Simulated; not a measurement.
**Field-gradient calculation, with input and output: Ca₂Nb₂O₆F (part 1 of 2)**

The run: field-gradient calculation of Ca₂Nb₂O₆F (22 atoms in the cell). Method and program: DFT, PBE, plane waves, PAW, no spin polarisation.

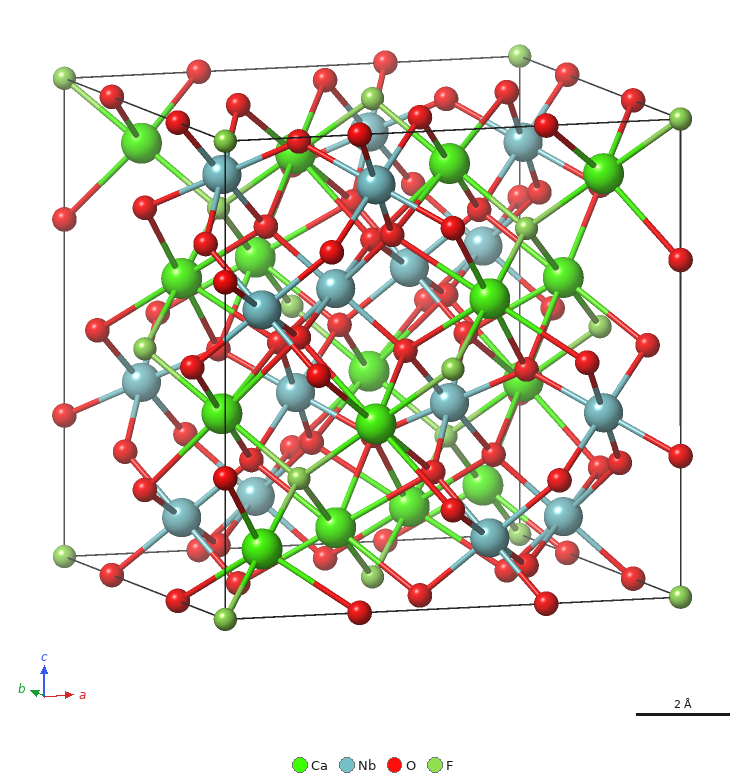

**Figure 1.** The input geometry (ball-and-stick view of the cell 4 times as large as that of the calculation, set on its symmetry axes, seen slightly off an axis).

## Input file
```yaml
crystal:
  lattice:
    - [0.0, 5.214, 5.214]
    - [5.214, 0.0, 5.214]
    - [5.214, 5.214, 0.0]
  atoms:
    - { symbol: Ca, position: [0.125, 0.125, 0.125] }
    - { symbol: Ca, position: [0.625, 0.125, 0.125] }
    - { symbol: Ca, position: [0.125, 0.125, 0.625] }
    - { symbol: Ca, position: [0.125, 0.625, 0.125] }
    - { symbol: Nb, position: [0.625, 0.625, 0.625] }
    - { symbol: Nb, position: [0.125, 0.625, 0.625] }
    - { symbol: Nb, position: [0.625, 0.625, 0.125] }
    - { symbol: Nb, position: [0.625, 0.125, 0.625] }
    - { symbol: O, position: [0.7050093015, 0.2949906985, 0.2949906985] }
    - { symbol: O, position: [0.5449906985, 0.9550093015, 0.5449906985] }
    - { symbol: O, position: [0.2949906985, 0.7050093015, 0.7050093015] }
    - { symbol: O, position: [0.9550093015, 0.5449906985, 0.9550093015] }
    - { symbol: O, position: [0.2949906985, 0.7050093015, 0.2949906985] }
    - { symbol: O, position: [0.5449906985, 0.5449906985, 0.9550093015] }
    - { symbol: O, position: [0.7050093015, 0.2949906985, 0.7050093015] }
    - { symbol: O, position: [0.9550093015, 0.9550093015, 0.5449906985] }
    - { symbol: O, position: [0.5449906985, 0.9550093015, 0.9550093015] }
    - { symbol: O, position: [0.2949906985, 0.2949906985, 0.7050093015] }
    - { symbol: O, position: [0.9550093015, 0.5449906985, 0.5449906985] }
    - { symbol: O, position: [0.7050093015, 0.7050093015, 0.2949906985] }
    - { symbol: F, position: [0.0, 0.0, 0.0] }
    - { symbol: F, position: [0.25, 0.25, 0.25] }
kpoints:
  mp_grid: { grid: [6, 6, 6] }
scf:
  occupations: { method: fermi_dirac, width: 0.05 }
  lower_state_search: "off"
hamiltonian:
  xc: pbe
  pseudopotentials: { kind: paw }
output:
  forces: true
  stress: true
  populations: true
  efg:
    quadrupole_moments_barn: { Ca: -0.0408, Nb: -0.32, O: -0.02558 }
    contact_densities: true
```

Run on 2 threads of Arm Neoverse V2, 112 GiB of memory available, shared host.

Command:
```bash
dft run input.yaml --threads 2 --pin off --max-ram 5120MiB --backend cpu --events-out ev --progress --plain --runs-dir out
```

## What the program printed
```
Nb: output.efg is read without spin–orbit coupling, which moves field gradients at and beside such atoms by some per cent and up to a factor of two; PAW files take it under magnetization.noncollinear and magnetization.spin_orbit
Engine: dft, aarch64-unknown-linux-gnu
Pseudopotentials: kind: paw
Pseudopotential: Ca, paw, valence charge 10, recommended cutoff 420 eV (normal), Ca.paw
Pseudopotential: Nb, paw, valence charge 13, recommended cutoff 420 eV (normal), Nb.paw
Pseudopotential: O, paw, valence charge 6, recommended cutoff 420 eV (normal), O.paw
Pseudopotential: F, paw, valence charge 7, recommended cutoff 420 eV (normal), F.paw
Functional definition: PBE
  parameter kappa = 0.804
  parameter beta = 0.06672455060314922
  exchange = pbe_x(kappa = kappa, mu = beta*pi^2/3)
  correlation = pbe_c(beta = beta)
Crystal: 22 atoms, lattice volume = 283.493 Å³
Basis set: ecut = 420 eV, 5577 PW (Γ), exchange–correlation on 100×100×100 points (8 copies of the dense FFT grid, shifted against one another)
Bands: 111, of which v1, the nominal top of the filled ones, is band 89 counted from 1 (88 counted from 0)
Symmetry: 48 space group operations
Space group: Fd-3m (ITA 227), of the structure as read, at distance tolerance 6.6e-5 Å
k-points: 16 of 216
Non-local potential: Ca, projectors of the file, l = 0: 3, l = 1: 2, l = 2: 2
Non-local potential: Nb, projectors of the file, l = 0: 3, l = 1: 2, l = 2: 2, l = 3: 1
Non-local potential: O, projectors of the file, l = 0: 2, l = 1: 2, l = 2: 1
Non-local potential: F, projectors of the file, l = 0: 2, l = 1: 2, l = 2: 1
PAW form: soft (Blöchl's): semilocal exchange-correlation on the pseudo side does not see the compensation charge
PAW one-centre angular grid: Ca, 110 points (default); XC on 64 Gauss nodes
PAW one-centre angular grid: Nb, 590 points (default); XC on 64 Gauss nodes
PAW one-centre angular grid: O, 110 points (default); XC on 64 Gauss nodes
PAW one-centre angular grid: F, 110 points (default); XC on 64 Gauss nodes
Initial density: superposition of atomic densities (neutral atoms: chi_scale 0, normalization atom), corrected by the library's trained network
Initial wavefunctions: pseudopotential atomic-orbital guess
Functional: x = pbe(κ = 0.804, μ = 0.2195149727645171), c = pbe(β = 0.06672455060314922)
SCF iter   1: F=—  HF=-33932.012255 eV  |F-HF|=—  |Δ(HF+E_count)|=         —  Δρ=4.18e-3  dr2=4.54e-2  ethr=1.77e-3  ⟨swp⟩=8.8  Hψ=8418  notcnv=0  defer=51
preconditioner: auto → LDOS  [metal: Δε(μ)=0.009 eV  Ē_g=13.329 eV  σ=0.050 eV  W_gap=0.05  n_scr=64 (ndim 8)  ℏωp=25.5 eV  f_vac=0.049  D(μ)=19.73/eV (n_scr^D=180)  β→1.0]
SCF iter   2: F=—  HF=-33932.011683 eV  |F-HF|=—  |Δ(HF+E_count)|=   5.71e-4  Δρ=3.39e-3  dr2=2.06e-2  ethr=2.55e-5  ⟨swp⟩=2.0  Hψ=3723  notcnv=0  defer=101
SCF iter   3: F=—  HF=-33932.006726 eV  |F-HF|=—  |Δ(HF+E_count)|=   4.96e-3  Δρ=8.80e-4  dr2=2.72e-3  ethr=1.16e-5  ⟨swp⟩=2.0  Hψ=2987  notcnv=0  defer=101
SCF iter   4: F=—  HF=-33932.006409 eV  |F-HF|=—  |Δ(HF+E_count)|=   3.17e-4  Δρ=5.97e-4  dr2=1.06e-3  ethr=1.53e-6  ⟨swp⟩=2.0  Hψ=2504  notcnv=0  defer=101
SCF iter   5: F=—  HF=-33932.006196 eV  |F-HF|=—  |Δ(HF+E_count)|=   2.13e-4  Δρ=2.35e-4  dr2=2.29e-4  ethr=5.94e-7  ⟨swp⟩=2.0  Hψ=2599  notcnv=0  defer=101
SCF iter   6: F=—  HF=-33932.006183 eV  |F-HF|=—  |Δ(HF+E_count)|=   1.29e-5  Δρ=8.25e-5  dr2=2.27e-5  ethr=1.29e-7  ⟨swp⟩=2.1  Hψ=2344  notcnv=0  defer=101
SCF iter   7: F=—  HF=-33932.005958 eV  |F-HF|=—  |Δ(HF+E_count)|=   2.25e-4  Δρ=1.41e-5  dr2=4.45e-7  ethr=1.28e-8  ⟨swp⟩=2.0  Hψ=2271  notcnv=0  defer=101
SCF iter   8: F=-33932.005958 eV  HF=-33932.005958 eV  |F-HF|=4.95e-10  |Δ(HF+E_count)|=   3.59e-7  Δρ=3.40e-6  dr2=3.42e-8  ethr=5.62e-11  ⟨swp⟩=12.9  Hψ=8344  notcnv=0
SCF 1 converged in 8 iterations: F = -33932.005958 eV  dr2 = 3.42e-8
  greatest PAW one-centre occupation: 0.999 electrons in one spin orbital (limit 2), on the Nb atom at site 5 (counted from 0), in its partial waves of l = 0
```

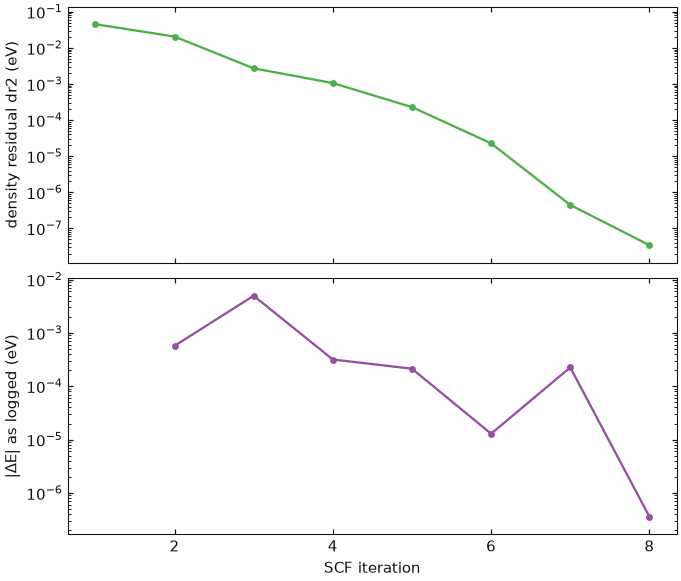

**Figure 2.** Convergence of the self-consistent field: density residual dr2 and size of the energy change against the SCF iteration. The residual falls at every step.

```
SCF converged after 8 iterations
Free energy (F): -33932.005958 eV
Harris-Foulkes:  -33932.005958 eV  (|F-HF|=4.95e-10)
Internal energy: -33931.846300 eV  (E = F + TS)
E sigma→0 (E₀):  -33931.926129 eV
Entropy (-TS):   -0.159658 eV (-7.257 meV/atom)
Fermi energy:    11.744568 eV
--- Per-component energies (eV) ---
  E_band       = -1148.616171
  E_kinetic    = 5210.936746
  E_local      = -11606.500247  (includes V_loc(G=0)·N_el)
  E_nonlocal   = 1436.068885
  E_hartree    = 3966.275869
  E_xc         = -2303.827127
  E_vxc        = -2880.557221  (∫ρ·V_xc dr)
  E_paw        = -18018.898394  (= ΣΔE_a)
  E_vpaw       = -1241.144597  (= ΣTr[D̂ρ^β])
  E_aug_tail   = 0.033576  (compensation charges beyond the density's cutoff)
  E_ewald      = -12615.935609
  E_smearing   = -0.159658  (= −TS)
  E_closure    = -0.000000  (closes the sum)
  Σ components = -33932.005958   (vs F -33932.005958, Δ=0.00e0)
--- Forces (eV/Å), atoms counted from 1 ---
  atom   1  Ca     0.00000000     0.00000000     0.00000000
  atom   2  Ca     0.00000000     0.00000000    -0.00000000
  atom   3  Ca     0.00000000     0.00000000     0.00000000
  atom   4  Ca     0.00000000    -0.00000000     0.00000000
  atom   5  Nb     0.00000000    -0.00000000     0.00000000
  atom   6  Nb     0.00000000    -0.00000000    -0.00000000
  atom   7  Nb     0.00000000    -0.00000000     0.00000000
  atom   8  Nb     0.00000000    -0.00000000     0.00000000
  atom   9  O     -0.00389740     0.00000000    -0.00000000
  atom  10  O     -0.00000000    -0.00389740    -0.00000000
  atom  11  O      0.00389740    -0.00000000    -0.00000000
  atom  12  O      0.00000000     0.00389740    -0.00000000
  atom  13  O     -0.00000000    -0.00389740     0.00000000
  atom  14  O      0.00000000    -0.00000000    -0.00389740
  atom  15  O      0.00000000     0.00389740     0.00000000
  atom  16  O     -0.00000000     0.00000000     0.00389740
  atom  17  O      0.00389740     0.00000000     0.00000000
  atom  18  O      0.00000000     0.00000000    -0.00389740
  atom  19  O     -0.00389740     0.00000000     0.00000000
  atom  20  O     -0.00000000     0.00000000     0.00389740
  atom  21  F      0.00000000    -0.00000000     0.00000000
  atom  22  F      0.00000000    -0.00000000    -0.00000000
  max |Σ_I F_I| component: 3.01e-18 eV/Å
--- Stress (GPa, compression-positive) ---
        1.213234      -0.000000       0.000000
        0.000000       1.213234      -0.000000
        0.000000      -0.000000       1.213234
  P = ⅓ Tr σ = 1.2132 GPa (12.132 kbar)
```

Timing: the run behind this (22 atoms in its input) took 28 s on 2 threads of Arm Neoverse V2. The machine was shared, so the time is rough. The program was a development build.
